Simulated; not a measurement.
## Field-gradient calculation of Sr₃Co₃N₅ (part 1 of 3)

System: Sr₃Co₃N₅ (P-1, 22 atoms in the cell).
Method: DFT, PBE, plane-wave PAW, default files, scalar-relativistic, spin-polarised.

The structure derives from a Materials Project entry. It belongs to a series of runs on one base structure; here: denser k-mesh and wider smearing, since the run found no gap. Figures and captions count atoms from 1; the log counts them from 0 in places.

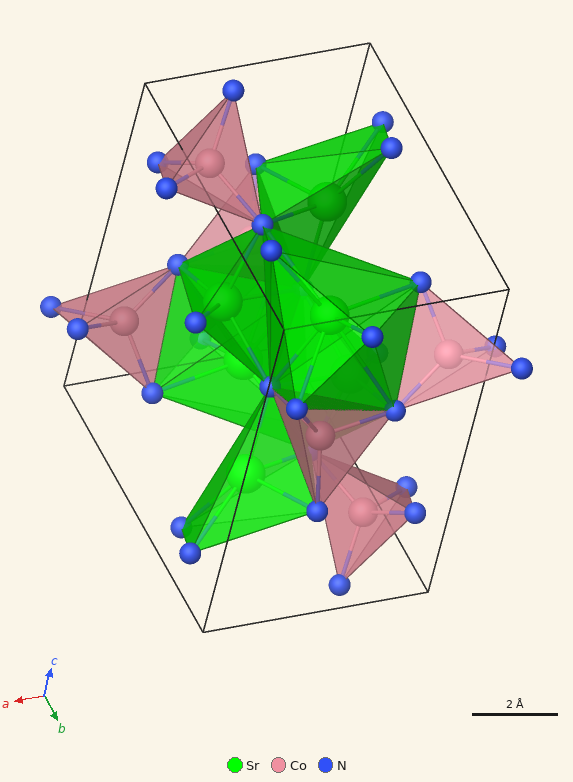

**Figure 1.** The input geometry (polyhedral view of the cell of the calculation, seen at an oblique angle; polyhedra are completed across the faces of the cell). An atom can appear more than once, as a periodic image.

Input:
```yaml
crystal:
  lattice:
    - [5.6261978633, 0.0, 0.0]
    - [-1.2637178661, 7.4204410872, 0.0]
    - [-2.0265034697, -3.3636236979, 7.4557747708]
  atoms:
    - { symbol: Sr, position: [0.771961, 0.426979, 0.596095] }
    - { symbol: Sr, position: [0.228039, 0.573021, 0.403905] }
    - { symbol: Sr, position: [0.666483, 0.854993, 0.885411] }
    - { symbol: Sr, position: [0.333517, 0.145007, 0.114589] }
    - { symbol: Sr, position: [0.69838, 0.685919, 0.228555] }
    - { symbol: Sr, position: [0.30162, 0.314081, 0.771445] }
    - { symbol: Co, position: [0.905874, 0.322738, 0.986311], spin: 4.0 }
    - { symbol: Co, position: [0.094126, 0.677262, 0.013689], spin: 4.0 }
    - { symbol: Co, position: [0.675809, 0.976681, 0.588071], spin: 4.0 }
    - { symbol: Co, position: [0.324191, 0.023319, 0.411929], spin: 4.0 }
    - { symbol: Co, position: [0.08317, 0.877659, 0.697215], spin: 4.0 }
    - { symbol: Co, position: [0.91683, 0.122341, 0.302785], spin: 4.0 }
    - { symbol: "N", position: [0.934599, 0.097443, 0.809333] }
    - { symbol: "N", position: [0.065401, 0.902557, 0.190667] }
    - { symbol: "N", position: [0.732031, 0.727161, 0.554006] }
    - { symbol: "N", position: [0.267969, 0.272839, 0.445994] }
    - { symbol: "N", position: [0.758716, 0.505507, 0.912291] }
    - { symbol: "N", position: [0.241284, 0.494493, 0.087709] }
    - { symbol: "N", position: [0.335913, 0.952372, 0.605429] }
    - { symbol: "N", position: [0.664087, 0.047628, 0.394571] }
    - { symbol: "N", position: [0.181446, 0.749014, 0.843604] }
    - { symbol: "N", position: [0.818554, 0.250986, 0.156396] }
magnetization:
  spin_polarized: true
kpoints:
  mp_grid: { grid: [6, 5, 5] }
scf:
  occupations: { method: fermi_dirac, width: 0.05 }
hamiltonian:
  xc: pbe
  pseudopotentials: { kind: paw }
output:
  forces: true
  stress: true
  populations: true
  efg:
    quadrupole_moments_barn: { Sr: 0.305, Co: 0.42, "N": 0.02044 }
    contact_densities: true
  write_density: true
  write_potential: true
  elf: true
  volumetric_format: npy
```

Machine: 2 threads of Arm Neoverse V1, 24 GiB of memory available, shared host.

Launched with:
```bash
dft run input.yaml --threads 2 --pin off --max-ram 5120MiB --backend cpu --events-out ev --progress --plain --runs-dir out
```

Output:
```
Warning: where an SCF of this run starts from atoms to list the orders of its open shells, Co (sites 6, 7, 8, 9, 10, 11, from 0) starts with 3.00 μB on its 3d shell, in the place of the 4.00 μB that the deck gives it: its open shells can hold no more by Hund's first rule. To start from spheres of the given moment, type scf.initial_density.shell_occupations: []
Sr: output.efg is read without spin–orbit coupling, which moves field gradients at and beside such atoms by some per cent and up to a factor of two; PAW files take it under magnetization.noncollinear and magnetization.spin_orbit
Engine: dft, aarch64-unknown-linux-gnu
Pseudopotentials: kind: paw
Pseudopotential: Sr, paw, valence charge 10, recommended cutoff 420 eV (normal), Sr.paw
Pseudopotential: Co, paw, valence charge 17, recommended cutoff 420 eV (normal), Co.paw
Pseudopotential: N, paw, valence charge 5, recommended cutoff 420 eV (normal), N.paw
Functional definition: PBE
  parameter kappa = 0.804
  parameter beta = 0.06672455060314922
  exchange = pbe_x(kappa = kappa, mu = beta*pi^2/3)
  correlation = pbe_c(beta = beta)
Crystal: 22 atoms, lattice volume = 311.270 Å³
Basis set: ecut = 420 eV, 6101 PW (Γ), exchange–correlation on 80×108×120 points (8 copies of the dense FFT grid, shifted against one another)
Bands: 142, of which v1, the nominal top of the filled ones, is band 106 counted from 1 (105 counted from 0)
Symmetry: 2 space group operations
Space group: P-1 (ITA 2), of the structure as read, at distance tolerance 6.8e-5 Å
Magnetic group: BNS 2.4 (UNI 4), of the structure as read, at distance tolerance 6.8e-5 Å
k-points: 76 of 150
Non-local potential: Sr, projectors of the file, l = 0: 3, l = 1: 2, l = 2: 2
Non-local potential: Co, projectors of the file, l = 0: 3, l = 1: 2, l = 2: 3, l = 3: 1
Non-local potential: N, projectors of the file, l = 0: 2, l = 1: 2, l = 2: 1
PAW form: soft (Blöchl's): semilocal exchange-correlation on the pseudo side does not see the compensation charge
PAW one-centre angular grid: Sr, 110 points (default); XC on 64 Gauss nodes
PAW one-centre angular grid: Co, 590 points (default); XC on 64 Gauss nodes
PAW one-centre angular grid: N, 110 points (default); XC on 64 Gauss nodes
Initial density: superposition of atomic densities (chi_scale 0.1, normalization cell, long waves kept (reshape's long-wave potential 0.19 eV rms))
Starting moments: Σ|m| = 24 μB on 6 of 22 sites
Initial wavefunctions: pseudopotential atomic-orbital guess
Functional: x = pbe(κ = 0.804, μ = 0.2195149727645171), c = pbe(β = 0.06672455060314922)
SCF iter   1: F=—  HF=-55886.632292 eV  |F-HF|=—  |Δ(HF+E_count)|=         —  Δρ=1.62e-1 (↑1.62e-1 ↓4.22e-2)  dr2=1.03e2  dr2_m=2.11e1  M=9.594 μB ∫|m|=10.588 μB  β_m=0.30  ethr=3.10e-3  ⟨swp⟩=8.1  Hψ=104258  notcnv=0  defer=107
Mixer restart at iter 1: flushing history
preconditioner: auto → Kerker (q_TF=auto, 2.559 Å⁻¹)  [metal: Δε(μ)=0.002 eV  Ē_g=11.466 eV  σ=0.050 eV  W_gap=0.01  n_scr=86 (ndim 8)  ℏωp=25.9 eV  f_vac=0.000  D(μ)=15.68/eV (n_scr^D=140)]
spin=Collinear: Kerker preconditioning applied to the charge; magnetization (m = ρ↑ − ρ↓) channel mixes plain (no charge-response kernel on spin).
SCF iter   2: F=—  HF=-55867.382210 eV  |F-HF|=—  |Δ(HF+E_count)|=    1.93e1  Δρ=7.53e-2 (↑7.53e-2 ↓6.89e-2)  dr2=2.00e1  dr2_m=1.33e1  M=8.865 μB ∫|m|=9.472 μB  β_m=0.42  ethr=3.10e-3  ⟨swp⟩=3.0  Hψ=45697  notcnv=0  defer=2850
SCF iter   3: F=—  HF=-55866.912162 eV  |F-HF|=—  |Δ(HF+E_count)|=   4.70e-1  Δρ=5.82e-2 (↑5.82e-2 ↓5.47e-2)  dr2=5.98e0  dr2_m=8.63e0  M=6.903 μB ∫|m|=7.404 μB  β_m=0.22  ethr=3.10e-3  ⟨swp⟩=2.4  Hψ=34266  notcnv=0  defer=3041
SCF iter   4: F=—  HF=-55867.313746 eV  |F-HF|=—  |Δ(HF+E_count)|=   4.02e-1  Δρ=5.69e-2 (↑2.87e-2 ↓5.69e-2)  dr2=3.55e0  dr2_m=4.93e0  M=5.468 μB ∫|m|=5.886 μB  β_m=0.33  ethr=2.82e-3  ⟨swp⟩=2.0  Hψ=24040  notcnv=0  defer=3041
SCF iter   5: F=—  HF=-55868.977018 eV  |F-HF|=—  |Δ(HF+E_count)|=    1.66e0  Δρ=1.80e-2 (↑1.69e-2 ↓1.80e-2)  dr2=1.13e0  dr2_m=5.86e-1  M=3.881 μB ∫|m|=4.256 μB  β_m=0.47  ethr=1.67e-3  ⟨swp⟩=2.6  Hψ=41856  notcnv=0  defer=3047
SCF iter   6: F=—  HF=-55868.689079 eV  |F-HF|=—  |Δ(HF+E_count)|=   2.88e-1  Δρ=9.60e-3 (↑7.78e-3 ↓9.60e-3)  dr2=3.98e-1  dr2_m=4.90e-2  M=2.967 μB ∫|m|=3.780 μB  β_m=0.52  ethr=5.34e-4  ⟨swp⟩=2.7  Hψ=41898  notcnv=0  defer=3182
SCF iter   7: F=—  HF=-55868.867216 eV  |F-HF|=—  |Δ(HF+E_count)|=   1.78e-1  Δρ=4.88e-3 (↑4.88e-3 ↓2.93e-3)  dr2=1.05e-1  dr2_m=9.10e-3  M=3.129 μB ∫|m|=3.856 μB  β_m=0.76  ethr=1.88e-4  ⟨swp⟩=2.8  Hψ=42232  notcnv=0  defer=2978
SCF iter   8: F=—  HF=-55868.900164 eV  |F-HF|=—  |Δ(HF+E_count)|=         —  Δρ=1.80e-3 (↑1.80e-3 ↓9.23e-4)  dr2=1.59e-2  dr2_m=2.80e-3  M=3.031 μB ∫|m|=3.836 μB  β_m=0.76  ethr=4.94e-5  ⟨swp⟩=2.1  Hψ=40542  notcnv=0  defer=2976
Mixer restart at iter 8: flushing history
SCF iter   9: F=—  HF=-55868.903277 eV  |F-HF|=—  |Δ(HF+E_count)|=   3.11e-3  Δρ=1.36e-3 (↑5.60e-4 ↓1.36e-3)  dr2=7.94e-3  dr2_m=1.16e-3  M=3.011 μB ∫|m|=3.841 μB  β_m=0.80  ethr=7.52e-6  ⟨swp⟩=2.0  Hψ=39690  notcnv=0  defer=2973
SCF iter  10: F=—  HF=-55868.903965 eV  |F-HF|=—  |Δ(HF+E_count)|=   6.88e-4  Δρ=1.56e-3 (↑1.56e-3 ↓8.39e-4)  dr2=1.27e-2  dr2_m=6.02e-4  M=2.990 μB ∫|m|=3.843 μB  β_m=0.69  ethr=3.74e-6  ⟨swp⟩=2.0  Hψ=40747  notcnv=0  defer=2973
SCF iter  11: F=—  HF=-55868.903144 eV  |F-HF|=—  |Δ(HF+E_count)|=   8.21e-4  Δρ=7.45e-4 (↑2.80e-4 ↓7.45e-4)  dr2=1.92e-3  dr2_m=3.64e-4  M=2.967 μB ∫|m|=3.855 μB  β_m=0.68  ethr=3.74e-6  ⟨swp⟩=2.0  Hψ=39481  notcnv=0  defer=2969
SCF iter  12: F=—  HF=-55868.903144 eV  |F-HF|=—  |Δ(HF+E_count)|=   5.49e-8  Δρ=5.38e-4 (↑4.62e-4 ↓5.38e-4)  dr2=1.58e-3  dr2_m=1.71e-4  M=2.950 μB ∫|m|=3.861 μB  β_m=0.65  ethr=9.07e-7  ⟨swp⟩=2.0  Hψ=37381  notcnv=0  defer=2969
SCF iter  13: F=—  HF=-55868.903073 eV  |F-HF|=—  |Δ(HF+E_count)|=   7.14e-5  Δρ=2.52e-4 (↑1.36e-4 ↓2.52e-4)  dr2=1.64e-4  dr2_m=8.50e-5  M=2.939 μB ∫|m|=3.870 μB  β_m=0.82  ethr=7.43e-7  ⟨swp⟩=2.0  Hψ=28789  notcnv=0  defer=2969
SCF iter  14: F=—  HF=-55868.903113 eV  |F-HF|=—  |Δ(HF+E_count)|=   3.98e-5  Δρ=1.64e-4 (↑1.64e-4 ↓1.58e-4)  dr2=3.34e-5  dr2_m=6.27e-5  M=2.943 μB ∫|m|=3.877 μB  β_m=0.91  ethr=7.74e-8  ⟨swp⟩=2.0  Hψ=28989  notcnv=0  defer=2969
SCF iter  15: F=—  HF=-55868.903118 eV  |F-HF|=—  |Δ(HF+E_count)|=   4.80e-6  Δρ=8.02e-5 (↑8.02e-5 ↓5.70e-5)  dr2=2.87e-5  dr2_m=6.97e-6  M=2.943 μB ∫|m|=3.885 μB  β_m=0.96  ethr=1.58e-8  ⟨swp⟩=2.0  Hψ=28973  notcnv=0  defer=2969
SCF iter  16: F=—  HF=-55868.903124 eV  |F-HF|=—  |Δ(HF+E_count)|=   6.16e-6  Δρ=1.42e-4 (↑1.31e-4 ↓1.42e-4)  dr2=1.48e-4  dr2_m=1.67e-6  M=2.944 μB ∫|m|=3.890 μB  β_m=0.68  ethr=1.35e-8  ⟨swp⟩=2.0  Hψ=38038  notcnv=0  defer=2969  recentre
SCF iter  17: F=—  HF=-55868.903116 eV  |F-HF|=—  |Δ(HF+E_count)|=   7.47e-6  Δρ=4.01e-5 (↑3.38e-5 ↓4.01e-5)  dr2=1.45e-6  dr2_m=3.37e-6  M=2.944 μB ∫|m|=3.890 μB  β_m=0.84  ethr=1.35e-8  ⟨swp⟩=2.0  Hψ=37888  notcnv=0  defer=2969
SCF iter  18: F=—  HF=-55868.903117 eV  |F-HF|=—  |Δ(HF+E_count)|=   3.83e-7  Δρ=1.61e-5 (↑1.61e-5 ↓1.14e-5)  dr2=1.94e-6  dr2_m=9.31e-8  M=2.944 μB ∫|m|=3.893 μB  β_m=0.92  ethr=6.82e-10  ⟨swp⟩=2.0  Hψ=37463  notcnv=0  defer=2969
SCF iter  19: F=—  HF=-55868.903117 eV  |F-HF|=—  |Δ(HF+E_count)|=   2.40e-7  Δρ=6.22e-6 (↑6.22e-6 ↓2.86e-6)  dr2=1.97e-7  dr2_m=3.10e-8  M=2.944 μB ∫|m|=3.892 μB  β_m=0.92  ethr=6.82e-10  ⟨swp⟩=2.0  Hψ=26894  notcnv=0  defer=2969
SCF iter  20: F=—  HF=-55868.903117 eV  |F-HF|=—  |Δ(HF+E_count)|=   7.20e-9  Δρ=5.42e-6 (↑3.13e-6 ↓5.42e-6)  dr2=1.51e-7  dr2_m=1.47e-8  M=2.943 μB ∫|m|=3.892 μB  β_m=0.96  ethr=9.29e-11  ⟨swp⟩=2.1  Hψ=36702  notcnv=0  defer=2969
SCF iter  21: F=—  HF=-55868.903117 eV  |F-HF|=—  |Δ(HF+E_count)|=   8.19e-9  Δρ=3.03e-6 (↑3.03e-6 ↓1.99e-6)  dr2=5.64e-8  dr2_m=2.92e-9  M=2.943 μB ∫|m|=3.892 μB  β_m=0.94  ethr=7.14e-11  ⟨swp⟩=2.0  Hψ=37337  notcnv=0  defer=2969
SCF iter  22: F=-55868.903117 eV  HF=-55868.903117 eV  |F-HF|=5.35e-8  |Δ(HF+E_count)|=   7.31e-9  Δρ=2.37e-6 (↑1.83e-6 ↓2.37e-6)  dr2=5.47e-8  dr2_m=2.53e-10  M=2.943 μB ∫|m|=3.892 μB  ethr=2.66e-11  ⟨swp⟩=15.2  Hψ=171509  notcnv=0
SCF 1 converged in 22 iterations: F = -55868.903117 eV  dr2 = 5.47e-8
  greatest PAW one-centre occupation: 1.000 electrons in one spin orbital (limit 2), on the Co atom at site 11 (counted from 0), in its partial waves of l = 1
```

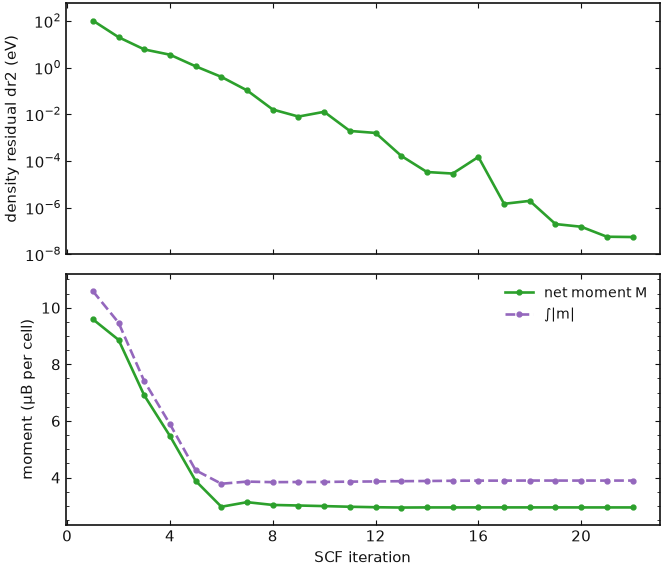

**Figure 2.** Convergence of the self-consistent field: density residual dr2 and magnetic moment against the SCF iteration. The residual comes down, with one marked jump up, by a factor of about 5, at step 16. The net moment goes from 9.6 to 2.9 μB per cell.

```
SCF converged after 22 iterations
Magnetization: 2.9432 μB (107.4716 up, 104.5284 down)
Absolute magnetization: 3.8950 μB (∫|ρ↑−ρ↓|, with the PAW one-centre terms)
Spin contamination: 0.2667 ħ² per cell (⟨S²⟩ above its minimum at these occupations)
Per-site moments (μB) at R_I (Å): [(0.00188856889685355, 1.0087247779411492), (0.0018885688968533934, 1.0087247779411488), (0.003495764816892502, 1.0422571248629462), (0.003495764816892574, 1.0422571248629462), (0.002121034923718967, 1.0253338116141109), (0.0021210349237191866, 1.025333811614111), (0.7353469780867883, 0.7587710582030676), (0.7353469780867877, 0.758771058203067), (-0.1680824106378546, 0.7690157250665484), (-0.16808241063785448, 0.7690157250665489), (0.500990865358506, 0.7673475273422993), (0.500990865358506, 0.7673475273422994), (0.05188421442566245, 0.7690157250665484), (0.05188421442566229, 0.7690157250665489), (0.005574420016505331, 0.7796686893534378), (0.005574420016505339, 0.7796686893534376), (0.06720549446135225, 0.7813299285660273), (0.06720549446135234, 0.7813299285660273), (0.007537838615005976, 0.7721815871276748), (0.007537838615005914, 0.772181587127675), (0.08793718169458441, 0.758771058203067), (0.08793718169458441, 0.7587710582030676)]
Free energy (F): -55868.903117 eV
Harris-Foulkes:  -55868.903117 eV  (|F-HF|=5.35e-8)
Internal energy: -55868.786439 eV  (E = F + TS)
E sigma→0 (E₀):  -55868.844778 eV
Entropy (-TS):   -0.116678 eV (-5.304 meV/atom)
Fermi energy:    11.674089 eV
--- Per-component energies (eV) ---
  E_band       = -2409.240782
  E_kinetic    = 5482.232819
  E_local      = -32159.633886  (includes V_loc(G=0)·N_el)
  E_nonlocal   = 4385.426642
  E_hartree    = 13093.906173
  E_xc         = -2597.003130
  E_vxc        = -2970.460050  (∫ρ·V_xc dr)
  E_paw        = -26511.746257  (= ΣΔE_a)
  E_vpaw       = -3334.635670  (= ΣTr[D̂ρ^β])
  E_aug_tail   = 0.001268  (compensation charges beyond the density's cutoff)
  E_ewald      = -17561.970069
  E_smearing   = -0.116678  (= −TS)
  E_closure    = -0.000000  (closes the sum)
  Σ components = -55868.903117   (vs F -55868.903117, Δ=0.00e0)
--- Forces (eV/Å), atoms counted from 1 ---
  atom   1  Sr    -0.05365476     0.03775455     0.03616572
  atom   2  Sr     0.05365476    -0.03775455    -0.03616572
  atom   3  Sr     0.04735109     0.02191610    -0.00702283
  atom   4  Sr    -0.04735109    -0.02191610     0.00702283
  atom   5  Sr     0.01104495     0.01205434     0.01687925
  atom   6  Sr    -0.01104495    -0.01205434    -0.01687925
  atom   7  Co     0.03401977     0.09588916     0.07888543
  atom   8  Co    -0.03401977    -0.09588916    -0.07888543
  atom   9  Co    -0.03175582    -0.02322917    -0.02494171
  atom  10  Co     0.03175582     0.02322917     0.02494171
  atom  11  Co    -0.06289038    -0.05935068     0.00967913
  atom  12  Co     0.06289038     0.05935068    -0.00967913
  atom  13  N     -0.05713471    -0.02576242    -0.10350052
  atom  14  N      0.05713471     0.02576242     0.10350052
  atom  15  N      0.04865858     0.15240359     0.06992826
  atom  16  N     -0.04865858    -0.15240359    -0.06992826
  atom  17  N      0.09936550    -0.00170886     0.05138690
  atom  18  N     -0.09936550     0.00170886    -0.05138690
  atom  19  N      0.07201851     0.06319772    -0.11265384
  atom  20  N     -0.07201851    -0.06319772     0.11265384
  atom  21  N     -0.09999217     0.00435172     0.06733623
  atom  22  N      0.09999217    -0.00435172    -0.06733623
  max |Σ_I F_I| component: 0.00e0 eV/Å
--- Stress (GPa, compression-positive) ---
       -1.606773      -0.167766      -0.031258
       -0.167767      -1.813328       0.206692
       -0.031259       0.206692      -1.520147
  P = ⅓ Tr σ = -1.6467 GPa (-16.467 kbar)
```

The run behind this (22 atoms in its input) took 15 min of wall time on 2 threads of Arm Neoverse V1. The machine was shared with other jobs. The program was a development build.
